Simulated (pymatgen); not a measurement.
# Replacing Rb by Li in RbMo₃S₃: what the powder lines tell

RbMo₃S₃ in the hexagonal space group P6₃/m; a = 9.091 Å and c = 4.427 Å (computed by DFT). Kinematic patterns for Cu Kα radiation (1.5418 Å), with 10 %, 30 % and 50 % of the Rb atoms replaced at random by Li. Each pattern is scaled to its strongest line.

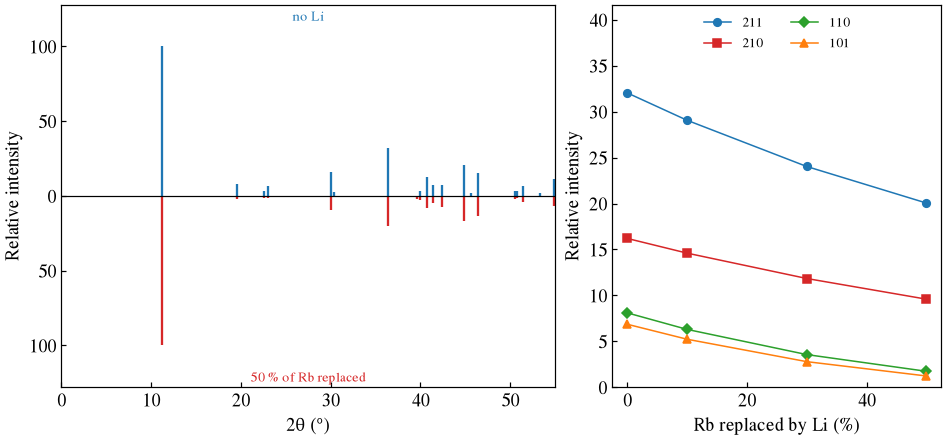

(211) at 36.38° changes most, from 32 % of the strongest line to 20 %. Li has 3 electrons, Rb 37, so the site scatters X-rays less strongly, and lines in which it adds to or cancels the other atoms grow or fade. The cell was kept fixed, so the lines stay where they are; in a real solid solution the lattice constants would change too and shift them. The run says nothing on whether this crystal structure is the stable one.

Run times and hardware (pymatgen, X-ray powder pattern, RbMo3S3): 3 runs, 1.2 to 1.3 s each, on 1 thread of Arm Neoverse V2, shared host.
